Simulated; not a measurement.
## Electronic structure of Al$_{2}$O$_{3}$ in real space

Input

```
crystal:
  lattice:
    - [1.507852395, 0.8705589861, 5.7732355065]
    - [-1.507852395, 0.8705589861, 5.7732355065]
    - [0.0, -1.7411179723, 5.7732355065]
  atoms:
    - { symbol: Al, position: [0.8070605292, 0.8070605292, 0.8070605292] }
    - { symbol: Al, position: [0.3067075237, 0.3067075237, 0.3067075237] }
    - { symbol: O, position: [0.9717980845, 0.9717980845, 0.9717980845] }
    - { symbol: O, position: [0.4178903625, 0.4178903625, 0.4178903625] }
    - { symbol: O, position: [0.1935424801, 0.1935424801, 0.1935424801] }
basis:
  ecutwfc: 420
kpoints:
  mp_grid: { grid: [9, 9, 9] }
hamiltonian:
  xc: pbesol
  pseudopotentials: { kind: paw, paw: { folder: soft_1 } }
scf:
  occupations: { method: gaussian, width: 0.05 }
output:
  forces: true
  stress: true
  eigenvalues: true
  write_density: true
  write_potential: true
  elf: true
  volumetric_format: npy
```

Command:

```sh
dft run input.yaml --threads 2 --pin off --max-ram 4096MiB --backend cpu --events-out ev --progress --plain --runs-dir out
```

Below, planes, directions and counts refer to the conventional cell (a = 3.02 Å, b = 3.02 Å, c = 17.32 Å, α = 90.00°, β = 90.00°, γ = 120.00°).

Space group R3m; a structure from a database of computed crystals, not necessarily the ambient phase; PAW files of the earlier set (soft_1).

Method: DFT PBEsol, scalar-relativistic, plane waves, PAW.

In a PAW calculation such maps are meaningful between the atoms, not at the nuclei.

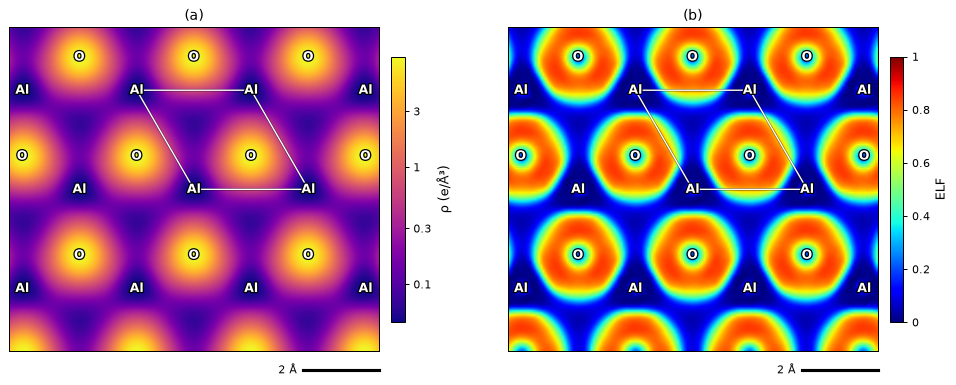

Figure 1. (a) valence pseudo-density; (b) ELF on the (001) plane of the conventional cell.

**Describe what can be read from this map.**

The section cuts through Al and O sites.
Al–O (1.74 Å): ρ is about 0.79 e/Å³ halfway; the ELF peaks at about 0.85 in the valence shell of O, 0.7 Å from its nucleus, and is about 0.80 at the midpoint.
Between the atoms the lowest density in this plane is 0.07 e/Å³.

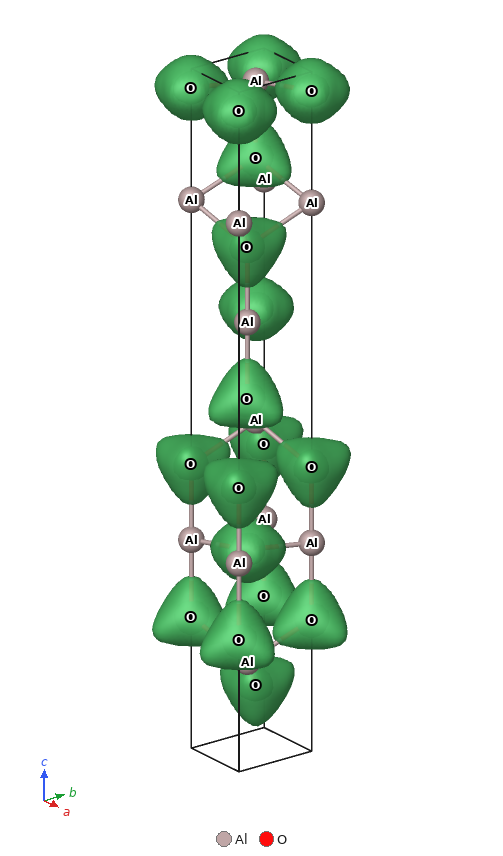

Figure 2. Isosurface of the ELF at 0.75 (green), seen slightly off an axis. Core shells and regions of very low density are left out. Sticks mark near contacts.

**What do the ELF domains correspond to?**

At this value the surface marks out nine regions on O in which the atom's valence shell and bonds are merged, counted in one cell of 15 atoms. Any copies at cell faces, edges or corners count once.


 Al–O (1.93 Å): the ELF peaks at about 0.85 in the valence shell of O, 0.7 Å from its nucleus, and is about 0.80 at the midpoint.

**Metal or insulator at this level of theory?**

It is gapped, with a Kohn–Sham gap of 4.1 eV on the k-point mesh (the band edges may lie off the mesh, which would make the gap smaller).

Time and hardware: the PBEsol single point behind this (5 atoms in its input) needed 8.7 s (wall time) on 2 threads of Arm Neoverse N1, with a peak memory of 0.35 GiB. The host was shared, and the program was a development build.
